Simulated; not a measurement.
# C3H7BOZn: molecular dynamics (part 1 of 4)

System: C3H7BOZn.
Method: RKS revPBE/6-31G*.

The geometry comes from this level: PBE0-D4/def2-TZVP. Figures and captions count atoms from 1; the log counts them from 0 in places.

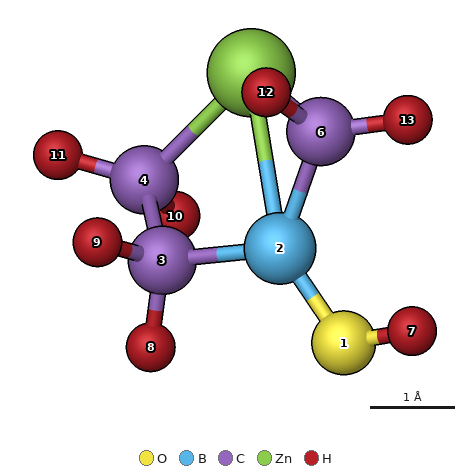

Figure 1. The input geometry (ball-and-stick view, seen at a tilt; atoms are numbered from 1 in the order of the input). Sticks mark near contacts.

## Input
```yaml
crystal:
  periodic: [false, false, false]
  atoms:
    - {symbol: O, position_ang: [1.724788, 1.050904, -0.672459]}
    - {symbol: B, position_ang: [0.636266, 0.603676, 0.026270]}
    - {symbol: C, position_ang: [0.440821, -0.994948, 0.072440]}
    - {symbol: C, position_ang: [-0.917969, -1.523826, -0.485314]}
    - {symbol: Zn, position_ang: [-1.777450, 0.207935, -0.094591]}
    - {symbol: C, position_ang: [-0.464119, 1.539803, 0.611773]}
    - {symbol: H, position_ang: [1.800078, 2.008244, -0.649442]}
    - {symbol: H, position_ang: [1.284811, -1.474044, -0.436988]}
    - {symbol: H, position_ang: [0.506199, -1.285084, 1.130527]}
    - {symbol: H, position_ang: [-0.865287, -1.713702, -1.558777]}
    - {symbol: H, position_ang: [-1.274530, -2.424664, 0.009809]}
    - {symbol: H, position_ang: [-0.632381, 1.407880, 1.687576]}
    - {symbol: H, position_ang: [-0.461227, 2.597827, 0.359176]}
basis:
  gaussian: {orbitals: "6-31G*"}
hamiltonian: {xc: {name: revPBE}}
md: {timestep: 2 fs, n_steps: 50, ensemble: nvt_langevin, temperature: 700, initial_velocities: maxwell_boltzmann, friction: 0.01, seed: 843}
```

Command:
```bash
dft run in.yaml --threads 2 --pin off --events-out ev --progress --plain --max-ram 32768MiB --backend cpu
```

## The program's output
```
Functional definition: revPBE
  name "revPBE"
  cite "Zhang & Yang, Phys. Rev. Lett. 80, 890 (1998) doi:10.1103/PhysRevLett.80.890"
  cite "Perdew, Burke & Ernzerhof, Phys. Rev. Lett. 77, 3865 (1996) doi:10.1103/PhysRevLett.77.3865"
  parameter kappa = 1.245
  parameter beta = 0.06672455060314922
  exchange = pbe_x(kappa = kappa, mu = beta*pi^2/3)
  correlation = pbe_c(beta = beta)
1467 factors; their error is unknown
mean field evaluation 1: about -54332.2971 eV, gradient 1.1e2 eV
mean field evaluation 2: about -54212.0979 eV, gradient 2.2e2 eV
mean field evaluation 4: about -54353.8122 eV, gradient 2.1e1 eV
mean field evaluation 8: about -54354.8268 eV, gradient 7.1e-1 eV
mean field evaluation 16: about -54354.7432 eV, gradient 1.6e-3 eV
mean field -54354.74319803 eV, -1997.4999695595 hartree, gradient 5.0e-5 eV, S^2 0.000000; 0 other end points of the search recorded, 0 dependent functions left out
the calculation of the forces begins
reference -54354.74325063 eV, -1997.4999714925 hartree; 34, 34 occupied and 91, 91 virtual orbitals, 1467 factors
md step     0: t =     0.00 fs  T =   646.2 K  F+E_penalty+E_count = -54354.74319803 eV  E_kin = 1.085784 eV  (31 SCF iters)
these checks for a lower state are left out or cut short: starts, cluster_reference, orbital_swaps, neighbouring_geometries, increment
1467 factors; their error is unknown
mean field -54354.51782306 eV, -1997.4916871820 hartree, gradient 1.6e-5 eV, S^2 0.000000; 0 other end points of the search recorded, 0 dependent functions left out
the calculation of the forces begins
reference -54354.51787541 eV, -1997.4916891060 hartree; 34, 34 occupied and 91, 91 virtual orbitals, 1467 factors
md step     1: t =     2.00 fs  T =   452.3 K  F+E_penalty+E_count = -54354.51782306 eV  E_kin = 0.760071 eV  (32 SCF iters)
[... from here on the SCF iterations and repeated set-up lines of each step are left out, up to the last step ...]
md step     2: t =     4.00 fs  T =   402.2 K  F+E_penalty+E_count = -54354.51610389 eV  E_kin = 0.675889 eV  (32 SCF iters)
md step     3: t =     6.00 fs  T =   320.3 K  F+E_penalty+E_count = -54354.35623724 eV  E_kin = 0.538234 eV  (33 SCF iters)
md step     4: t =     8.00 fs  T =   228.3 K  F+E_penalty+E_count = -54354.20055164 eV  E_kin = 0.383590 eV  (33 SCF iters)
md step     5: t =    10.00 fs  T =   260.3 K  F+E_penalty+E_count = -54354.24063410 eV  E_kin = 0.437408 eV  (33 SCF iters)
md step     6: t =    12.00 fs  T =   196.7 K  F+E_penalty+E_count = -54354.11324780 eV  E_kin = 0.330458 eV  (32 SCF iters)
md step     7: t =    14.00 fs  T =   230.7 K  F+E_penalty+E_count = -54354.17484162 eV  E_kin = 0.387727 eV  (32 SCF iters)
md step     8: t =    16.00 fs  T =   259.6 K  F+E_penalty+E_count = -54354.21496275 eV  E_kin = 0.436161 eV  (33 SCF iters)
md step     9: t =    18.00 fs  T =   330.6 K  F+E_penalty+E_count = -54354.23637580 eV  E_kin = 0.555556 eV  (32 SCF iters)
md step    10: t =    20.00 fs  T =   333.7 K  F+E_penalty+E_count = -54354.23221492 eV  E_kin = 0.560732 eV  (32 SCF iters)
md step    11: t =    22.00 fs  T =   310.3 K  F+E_penalty+E_count = -54354.23319438 eV  E_kin = 0.521401 eV  (30 SCF iters)
md step    12: t =    24.00 fs  T =   313.3 K  F+E_penalty+E_count = -54354.15660116 eV  E_kin = 0.526534 eV  (32 SCF iters)
md step    13: t =    26.00 fs  T =   364.7 K  F+E_penalty+E_count = -54354.24479779 eV  E_kin = 0.612812 eV  (30 SCF iters)
md step    14: t =    28.00 fs  T =   357.4 K  F+E_penalty+E_count = -54354.21627111 eV  E_kin = 0.600509 eV  (31 SCF iters)
md step    15: t =    30.00 fs  T =   379.1 K  F+E_penalty+E_count = -54354.39050183 eV  E_kin = 0.637097 eV  (31 SCF iters)
md step    16: t =    32.00 fs  T =   341.1 K  F+E_penalty+E_count = -54354.32525581 eV  E_kin = 0.573146 eV  (32 SCF iters)
md step    17: t =    34.00 fs  T =   346.7 K  F+E_penalty+E_count = -54354.41442842 eV  E_kin = 0.582652 eV  (31 SCF iters)
md step    18: t =    36.00 fs  T =   316.5 K  F+E_penalty+E_count = -54354.36190220 eV  E_kin = 0.531853 eV  (33 SCF iters)
md step    19: t =    38.00 fs  T =   267.1 K  F+E_penalty+E_count = -54354.36367260 eV  E_kin = 0.448850 eV  (32 SCF iters)
md step    20: t =    40.00 fs  T =   314.0 K  F+E_penalty+E_count = -54354.30461653 eV  E_kin = 0.527631 eV  (31 SCF iters)
md step    21: t =    42.00 fs  T =   355.1 K  F+E_penalty+E_count = -54354.37401841 eV  E_kin = 0.596626 eV  (31 SCF iters)
md step    22: t =    44.00 fs  T =   326.5 K  F+E_penalty+E_count = -54354.24502292 eV  E_kin = 0.548658 eV  (32 SCF iters)
md step    23: t =    46.00 fs  T =   352.1 K  F+E_penalty+E_count = -54354.28291270 eV  E_kin = 0.591617 eV  (32 SCF iters)
md step    24: t =    48.00 fs  T =   311.4 K  F+E_penalty+E_count = -54354.18154417 eV  E_kin = 0.523330 eV  (32 SCF iters)
md step    25: t =    50.00 fs  T =   354.3 K  F+E_penalty+E_count = -54354.28957384 eV  E_kin = 0.595361 eV  (32 SCF iters)
md step    26: t =    52.00 fs  T =   477.0 K  F+E_penalty+E_count = -54354.39824427 eV  E_kin = 0.801611 eV  (32 SCF iters)
md step    27: t =    54.00 fs  T =   481.6 K  F+E_penalty+E_count = -54354.32431019 eV  E_kin = 0.809193 eV  (31 SCF iters)
md step    28: t =    56.00 fs  T =   431.8 K  F+E_penalty+E_count = -54354.30092473 eV  E_kin = 0.725623 eV  (32 SCF iters)
md step    29: t =    58.00 fs  T =   423.8 K  F+E_penalty+E_count = -54354.28716058 eV  E_kin = 0.712180 eV  (33 SCF iters)
md step    30: t =    60.00 fs  T =   424.8 K  F+E_penalty+E_count = -54354.10503309 eV  E_kin = 0.713794 eV  (33 SCF iters)
md step    31: t =    62.00 fs  T =   473.5 K  F+E_penalty+E_count = -54354.29214363 eV  E_kin = 0.795732 eV  (32 SCF iters)
md step    32: t =    64.00 fs  T =   499.1 K  F+E_penalty+E_count = -54354.27125392 eV  E_kin = 0.838597 eV  (31 SCF iters)
md step    33: t =    66.00 fs  T =   451.9 K  F+E_penalty+E_count = -54354.14756262 eV  E_kin = 0.759385 eV  (32 SCF iters)
md step    34: t =    68.00 fs  T =   515.8 K  F+E_penalty+E_count = -54354.27485310 eV  E_kin = 0.866682 eV  (31 SCF iters)
md step    35: t =    70.00 fs  T =   439.1 K  F+E_penalty+E_count = -54354.06339102 eV  E_kin = 0.737859 eV  (32 SCF iters)
md step    36: t =    72.00 fs  T =   415.9 K  F+E_penalty+E_count = -54353.98286760 eV  E_kin = 0.698849 eV  (32 SCF iters)
md step    37: t =    74.00 fs  T =   502.2 K  F+E_penalty+E_count = -54354.13162293 eV  E_kin = 0.843823 eV  (32 SCF iters)
md step    38: t =    76.00 fs  T =   449.5 K  F+E_penalty+E_count = -54353.99305342 eV  E_kin = 0.755292 eV  (31 SCF iters)
md step    39: t =    78.00 fs  T =   632.2 K  F+E_penalty+E_count = -54354.15999472 eV  E_kin = 1.062367 eV  (32 SCF iters)
md step    40: t =    80.00 fs  T =   665.4 K  F+E_penalty+E_count = -54354.15249116 eV  E_kin = 1.118134 eV  (34 SCF iters)
md step    41: t =    82.00 fs  T =   564.3 K  F+E_penalty+E_count = -54353.79799013 eV  E_kin = 0.948251 eV  (31 SCF iters)
md step    42: t =    84.00 fs  T =   668.2 K  F+E_penalty+E_count = -54354.09118632 eV  E_kin = 1.122798 eV  (31 SCF iters)
md step    43: t =    86.00 fs  T =   458.0 K  F+E_penalty+E_count = -54353.68511704 eV  E_kin = 0.769601 eV  (32 SCF iters)
md step    44: t =    88.00 fs  T =   511.4 K  F+E_penalty+E_count = -54353.81321886 eV  E_kin = 0.859392 eV  (31 SCF iters)
md step    45: t =    90.00 fs  T =   705.8 K  F+E_penalty+E_count = -54353.99466200 eV  E_kin = 1.185991 eV  (31 SCF iters)
md step    46: t =    92.00 fs  T =   650.6 K  F+E_penalty+E_count = -54353.93664718 eV  E_kin = 1.093262 eV  (31 SCF iters)
md step    47: t =    94.00 fs  T =   767.4 K  F+E_penalty+E_count = -54354.19487280 eV  E_kin = 1.289549 eV  (32 SCF iters)
md step    48: t =    96.00 fs  T =   799.4 K  F+E_penalty+E_count = -54354.15380476 eV  E_kin = 1.343237 eV  (31 SCF iters)
md step    49: t =    98.00 fs  T =   733.7 K  F+E_penalty+E_count = -54354.07024339 eV  E_kin = 1.232850 eV  (31 SCF iters)
these checks for a lower state are left out or cut short: starts, cluster_reference, orbital_swaps, neighbouring_geometries, increment
1467 factors; their error is unknown
mean field evaluation 416: about -54354.1754 eV, gradient 2.6e-3 eV
mean field -54354.17542814 eV, -1997.4791044009 hartree, gradient 1.3e-5 eV, S^2 0.000000; 0 other end points of the search recorded, 0 dependent functions left out
the calculation of the forces begins
reference -54354.17548155 eV, -1997.4791063637 hartree; 34, 34 occupied and 91, 91 virtual orbitals, 1467 factors
1467 factors; their error is unknown
mean field -54354.17542814 eV, -1997.4791044009 hartree, gradient 2.6e-5 eV, S^2 0.000000; 1 other end points of the search recorded, 0 dependent functions left out
the calculation of the forces begins
reference -54354.17548155 eV, -1997.4791063637 hartree; 34, 34 occupied and 91, 91 virtual orbitals, 1467 factors
md step    50: t =   100.00 fs  T =   717.7 K  F+E_penalty+E_count = -54354.17542814 eV  E_kin = 1.205994 eV  (33 SCF iters)
```

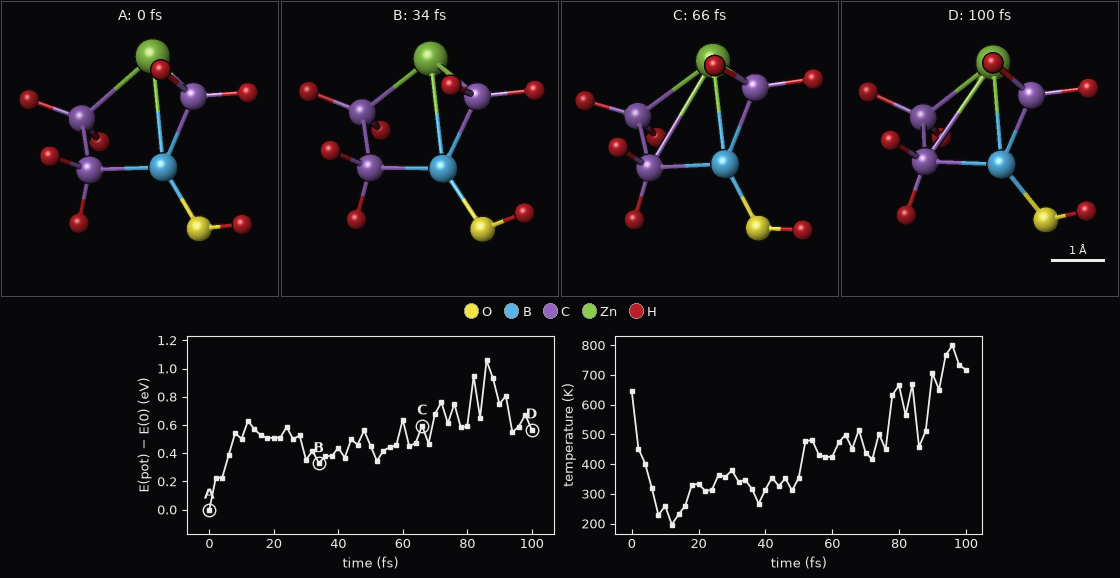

Figure 2. Frames of the molecular dynamics (ball-and-stick, seen at a tilt) above the curves, on which the letters mark them. The trajectory kept here has 51 frames over 100 fs. The temperature starts at 646 K, ranges from 197 to 799 K and averages 547 K over the second half. The potential energy ends 0.568 eV above its first value. After an unweighted best fit of the last frame on the first, the root-mean-square displacement is 0.19 Å.

```
Total energy: -54354.17548155 eV, -1997.4791063637 hartree
Atom 0 at     1.607650     1.324481    -0.836819 Å, force     0.392812    -0.822372     0.213678 eV/Å
Atom 1 at     0.696164     0.821671     0.083543 Å, force    -0.572409    -0.634442    -0.887057 eV/Å
Atom 2 at     0.559951    -0.840010     0.239546 Å, force     1.414063     0.997379     0.411222 eV/Å
Atom 3 at    -0.557440    -1.509730    -0.591469 Å, force    -1.789164    -2.204701     0.900072 eV/Å
Atom 4 at    -1.485807     0.139466    -0.398447 Å, force    -0.195675     0.888795     0.434974 eV/Å
Atom 5 at    -0.510418     1.686887     0.522863 Å, force    -1.417407    -0.811564     2.128301 eV/Å
Atom 6 at     1.512011     2.281403    -0.780180 Å, force     0.080988     0.806467    -0.202258 eV/Å
Atom 7 at     1.544507    -1.304309     0.054601 Å, force     0.172541    -0.068349    -0.102417 eV/Å
Atom 8 at     0.398321    -0.935887     1.342108 Å, force    -0.330110    -0.452780    -0.330301 eV/Å
Atom 9 at    -0.435605    -1.776296    -1.661227 Å, force     0.740538     0.081177     0.381948 eV/Å
Atom 10 at    -0.992940    -2.447500    -0.033625 Å, force     0.663461     1.434328    -1.038982 eV/Å
Atom 11 at    -0.884591     1.522897     1.688371 Å, force     0.722230     0.822118    -2.717473 eV/Å
Atom 12 at    -0.698102     2.665871     0.032296 Å, force     0.118131    -0.036054     0.808295 eV/Å
Dipole moment:    -0.262016     0.210620     0.026790 e Å
```

## Trajectory as extended XYZ (Å, eV, eV/Å), 51 frames, from step=0 to step=50
```
13
Properties=species:S:1:pos:R:3:forces:R:3 step=0 time_fs=0.0 energy=-54354.74320 temperature=646.2
O     1.7248    1.0509   -0.6725    0.6573  -0.7027  -0.5055
B     0.6363    0.6037    0.0263   -0.3609   0.0562   0.1212
C     0.4408   -0.9949    0.0724   -0.0481   0.0283   0.0011
C    -0.9180   -1.5238   -0.4853   -0.4856   0.4471   0.0568
Zn   -1.7774    0.2079   -0.0946    0.5648  -0.0653   0.0002
C    -0.4641    1.5398    0.6118   -0.5671  -0.2592  -0.0776
H     1.8001    2.0082   -0.6494   -0.0252   0.8415   0.0738
H     1.2848   -1.4740   -0.4370    0.3012  -0.1959  -0.1584
H     0.5062   -1.2851    1.1305    0.0236  -0.1210   0.3742
H    -0.8653   -1.7137   -1.5588    0.0436  -0.1131  -0.3929
H    -1.2745   -2.4247    0.0098   -0.1108  -0.3589   0.1661
H    -0.6324    1.4079    1.6876   -0.0121   0.0481   0.4096
H    -0.4612    2.5978    0.3592    0.0192   0.3948  -0.0687
13
Properties=species:S:1:pos:R:3:forces:R:3 step=1 time_fs=2.0 energy=-54354.51782 temperature=452.3
O     1.7415    1.0729   -0.6678    0.6205   1.6692  -0.2744
B     0.6447    0.5899    0.0109   -0.7074   0.7010   0.4294
C     0.4391   -1.0107    0.0818   -0.6828   0.9047  -1.6267
C    -0.9147   -1.5374   -0.4662   -1.0367   0.0424  -1.4147
Zn   -1.7779    0.2095   -0.0952    0.4616  -0.2925  -0.1447
C    -0.4873    1.5353    0.6043   -0.2076   0.1383   0.5244
H     1.8228    2.0970   -0.6278   -0.3673  -1.9765   0.0490
H     1.2460   -1.4824   -0.4315    1.1536  -0.6901  -0.6120
H     0.5284   -1.2462    1.0937    0.1397  -0.6898   2.4411
H    -0.8566   -1.6994   -1.5906    0.0224   0.2285   0.8318
H    -1.3352   -2.4815   -0.0789    0.3395   0.1129   0.3512
H    -0.7275    1.4099    1.7105    0.3886   0.2117  -0.7695
H    -0.4332    2.6128    0.3325   -0.1242  -0.3598   0.2151
13
Properties=species:S:1:pos:R:3:forces:R:3 step=2 time_fs=4.0 energy=-54354.51610 temperature=402.2
O     1.7601    1.0997   -0.6659    0.0351   0.6064   0.0131
B     0.6509    0.5814   -0.0012   -0.6827   0.9869   0.4879
C     0.4353   -1.0229    0.0852    0.5317  -0.0813  -0.4703
C    -0.9163   -1.5511   -0.4548   -1.4708  -0.2270  -1.6736
Zn   -1.7781    0.2108   -0.0952    0.3540  -0.5223  -0.2831
C    -0.5081    1.5291    0.5987    0.2618   0.2464   0.2208
H     1.8268    2.1024   -0.6069   -0.3191  -1.2587   0.0676
H     1.2585   -1.5252   -0.4520    0.2416  -0.1228   0.1326
H     0.5475   -1.2343    1.1535   -0.0062  -0.3031   0.4920
H    -0.8446   -1.6702   -1.5932   -0.0108   0.2518   0.9911
H    -1.3863   -2.5277   -0.1478    0.7836   0.6722   0.4161
H    -0.7986    1.4078    1.6934    0.5600   0.2574  -0.7382
H    -0.4097    2.6062    0.3116   -0.2782  -0.5059   0.3441
13
Properties=species:S:1:pos:R:3:forces:R:3 step=3 time_fs=6.0 energy=-54354.35624 temperature=320.3
O     1.7780    1.1276   -0.6647   -0.6889  -2.7717   0.1033
B     0.6562    0.5770   -0.0094   -0.5062   1.0536   0.4475
C     0.4333   -1.0349    0.0871    1.5936  -0.8512   0.6608
C    -0.9211   -1.5668   -0.4477   -1.2975   0.4814  -1.2805
Zn   -1.7767    0.2132   -0.0951    0.2469  -0.7855  -0.3983
C    -0.5250    1.5219    0.5953    0.9006  -0.2026  -0.9493
H     1.8312    2.0650   -0.5928   -0.1332   1.8333   0.2796
H     1.2892   -1.5760   -0.4647   -0.7047   0.4959   0.8369
H     0.5560   -1.2248    1.2317   -0.1607  -0.0241  -1.4004
H    -0.8374   -1.6269   -1.5655   -0.0126   0.1037   0.3216
H    -1.4037   -2.5392   -0.1979    0.7218   0.3466   0.6512
H    -0.8460    1.4201    1.6341    0.3099   0.0611   0.6383
H    -0.4027    2.5724    0.3157   -0.2689   0.2595   0.0893
13
Properties=species:S:1:pos:R:3:forces:R:3 step=4 time_fs=8.0 energy=-54354.20055 temperature=228.3
O     1.7906    1.1487   -0.6636   -0.9266  -2.1713   0.3142
B     0.6594    0.5768   -0.0141   -0.3809   1.0486   0.4029
C     0.4345   -1.0489    0.0894    1.5023  -0.6009   0.9162
C    -0.9297   -1.5804   -0.4442   -0.7073   1.7285  -0.4295
Zn   -1.7738    0.2151   -0.0951    0.1235  -1.0323  -0.4630
C    -0.5389    1.5149    0.5900    1.4246  -0.6051  -1.8685
H     1.8517    2.0983   -0.5661   -0.2323   0.9803   0.2454
H     1.2910   -1.6051   -0.4464   -0.7221   0.5260   0.8170
H     0.5522   -1.2073    1.2504   -0.1570  -0.0778  -1.6204
H    -0.8325   -1.5730   -1.5261   -0.0050  -0.0823  -0.8445
H    -1.3928   -2.5335   -0.2279    0.2804  -0.5748   0.8684
H    -0.8815    1.4406    1.5877   -0.0422  -0.1692   1.9108
H    -0.4107    2.5466    0.3309   -0.1576   1.0303  -0.2489
13
Properties=species:S:1:pos:R:3:forces:R:3 step=5 time_fs=10.0 energy=-54354.24063 temperature=260.3
O     1.7972    1.1619   -0.6615   -0.7527   0.5447   0.6803
B     0.6591    0.5820   -0.0198   -0.2112   0.8984   0.3442
C     0.4412   -1.0629    0.0924    0.1345   0.5548   0.1597
C    -0.9411   -1.5869   -0.4423   -0.2952   2.1758  -0.3076
Zn   -1.7697    0.2151   -0.0950   -0.0381  -1.2287  -0.4579
C    -0.5477    1.5057    0.5792    1.1772   0.2530  -0.7053
H     1.8822    2.1745   -0.5317   -0.5304  -1.8803  -0.0890
H     1.2571   -1.6166   -0.3958    0.2994  -0.1029   0.0866
H     0.5266   -1.1841    1.1942    0.0271  -0.3393  -0.0093
H    -0.8300   -1.5139   -1.5178   -0.1153  -0.3077  -0.9792
H    -1.3733   -2.5485   -0.2330    0.1407  -0.7581   0.7237
H    -0.9080    1.4480    1.6089    0.3644  -0.1659   0.6984
H    -0.4220    2.5609    0.3327   -0.2003   0.3562  -0.1448
13
Properties=species:S:1:pos:R:3:forces:R:3 step=6 time_fs=12.0 energy=-54354.11325 temperature=196.7
O     1.8017    1.1733   -0.6570   -0.7752   0.4726   0.7225
B     0.6570    0.5910   -0.0257    0.1314   0.5247   0.2324
C     0.4490   -1.0745    0.0934   -1.3932   1.8876  -1.2621
C    -0.9543   -1.5860   -0.4412   -0.1468   1.4853  -1.0894
Zn   -1.7645    0.2137   -0.0954   -0.2228  -1.3709  -0.3865
C    -0.5497    1.4944    0.5669    0.7692   1.6054   0.6472
H     1.8995    2.1807   -0.5087   -0.5753  -1.8066  -0.1347
H     1.2307   -1.6315   -0.3456    1.4489  -0.8671  -0.7037
H     0.4989   -1.1685    1.1368    0.1438  -0.5676   2.2597
H    -0.8396   -1.4676   -1.5503   -0.2736  -0.5917   0.1387
H    -1.3434   -2.5947   -0.2275    0.3604   0.1506   0.3121
H    -0.9059    1.4573    1.6545    0.7788  -0.2090  -0.7634
H    -0.4394    2.5907    0.3309   -0.2457  -0.7133   0.0274
13
Properties=species:S:1:pos:R:3:forces:R:3 step=7 time_fs=14.0 energy=-54354.17484 temperature=230.7
O     1.8065    1.1856   -0.6512   -1.2335  -2.8645   0.2795
B     0.6560    0.5995   -0.0290    0.5023   0.0514   0.1166
C     0.4542   -1.0817    0.0870   -0.8692   1.5364  -0.3289
C    -0.9698   -1.5794   -0.4443    0.1184   0.4963  -1.3494
Zn   -1.7587    0.2108   -0.0964   -0.3755  -1.3867  -0.2572
C    -0.5492    1.4874    0.5590    0.6413   2.1063   1.0898
H     1.8899    2.1131   -0.4894   -0.1934   1.6448   0.3394
H     1.2582   -1.6712   -0.3323    0.6579  -0.3028  -0.3710
H     0.4920   -1.1824    1.1676    0.0497  -0.3862   0.8487
H    -0.8692   -1.4421   -1.5787   -0.2479  -0.7284   0.7672
H    -1.2947   -2.6436   -0.2264    0.3878   1.0795  -0.0020
H    -0.8706    1.4687    1.6712    0.7571  -0.3291  -1.0940
H    -0.4583    2.5962    0.3360   -0.1953  -0.9169  -0.0388
```

Time and hardware: the run behind this (13 atoms in its input) needed 2.2 min of wall time on 2 threads of AMD EPYC 7R13. The host was shared with other jobs. The program was a development build.
